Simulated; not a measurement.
# Formation energy of Zn_i in Al₂ZnS₄

A Zn interstitial, placed in a void with 7 neighbours (Zn_i) in Al₂ZnS₄ (Fd3̄m), in a supercell of 56 atoms. The total energies were computed with PBEsol. Formation energies are given with chemical potentials of the pure elements. For Zn this is the Zn-rich limit, where the defect costs the least; other conditions shift all charge states alike. Each straight piece belongs to one charge state, whose charge is the slope; dots mark the transition levels.

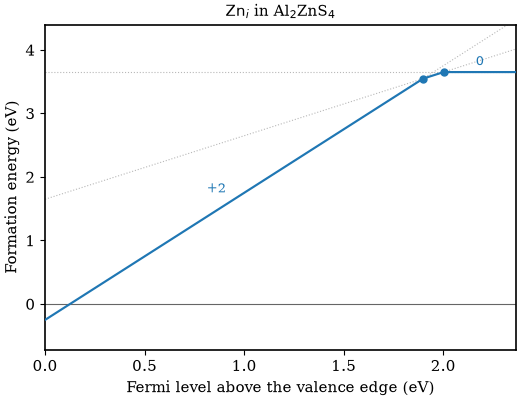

As the Fermi level rises through the gap, the lowest state goes +2 → +1 → 0. The transition levels are ε(+2/+1) = 1.90 eV and ε(+1/0) = 2.00 eV, counted from the valence edge. The range of +1 is narrower than the shift that the finite-size corrections give these levels, so it is uncertain. The formation energy is negative below about 0.1 eV; the crystal would take up the defect until the Fermi level leaves that range.

```
charge state  formation energy at the valence edge (eV)  at the conduction edge (eV)
          +2                                      −0.25                         4.48
          +1                                       1.65                         4.01
           0                                       3.65                         3.65
```

Charge states from +2 to −1 were run. In charge state −1 carriers would sit in a band of the host, so it is left out. Only this site was run; in some charge states another one may be lower. The corrections for finite cell size reach 1.12 eV. The gap of 2.36 eV is that of PBEsol, which is as a rule too small; with a hybrid functional levels can move by several tenths of an eV too. The host's structure is taken as given; whether Al₂ZnS₄ has it at room conditions isn't tested.

Measured cost of this study's runs, whether or not they are used above, all on 4 threads of Arm Neoverse V2, shared host:

| run | level | formula | atoms | charge | k-mesh | cutoff | runs | wall time |
| --- | --- | --- | --- | --- | --- | --- | --- | --- |
| relaxation of atoms | PBEsol, spin-polarised | Al16Zn9S32 | 57 | -1 | 1×1×1 | 420 eV | 1 | 4.4 min |
| relaxation of atoms | PBEsol | Al16Zn9S32 | 57 | 0 | 1×1×1 | 420 eV | 1 | 92 s |
| relaxation of atoms | PBEsol, spin-polarised | Al16Zn9S32 | 57 | +1 | 1×1×1 | 420 eV | 1 | 3.3 min |
| relaxation of atoms | PBEsol | Al16Zn9S32 | 57 | +2 | 1×1×1 | 420 eV | 1 | 75 s |
| relaxation of atoms | PBEsol, spin-polarised | Al16Zn9S32 | 57 | 0 | 1×1×1 | 420 eV | 1 | 3.9 min |
| relaxation of atoms | PBEsol | Al2ZnS4 | 56 | 0 | 1×1×1 | 420 eV | 1 | 14 s |
| SCF and bands | PBEsol | Al2ZnS4 | 14 | 0 | 5×5×5 | 420 eV | 2 | 28 to 29 s each |
| SCF and fields at the nuclei, from a saved state | PBEsol, spin-polarised | Al16Zn9S32 | 57 | -1 | 2×2×2 | 420 eV | 1 | 2.9 min |
| SCF, from a saved state | PBEsol | Al16Zn9S32 | 57 | 0 | 2×2×2 | 420 eV | 4 | 55 to 73 s each |
| SCF and fields at the nuclei, from a saved state | PBEsol, spin-polarised | Al16Zn9S32 | 57 | +1 | 2×2×2 | 420 eV | 1 | 2.3 min |
| SCF, from a saved state | PBEsol | Al16Zn9S32 | 57 | +2 | 2×2×2 | 420 eV | 1 | 72 s |
| SCF and fields at the nuclei, from a saved state | PBEsol, spin-polarised | Al16Zn9S32 | 57 | 0 | 2×2×2 | 420 eV | 1 | 2.9 min |
| SCF | PBEsol | Al2ZnS4 | 56 | 0 | 2×2×2 | 420 eV | 1 | 26 s |
| place-levels (post-processing) | PBEsol | Al16Zn9S32 | 57 | 0 | – | – | 1 | 0.47 s |

Each time is that of one step. Some steps read the files of earlier runs, which need not all be listed here.
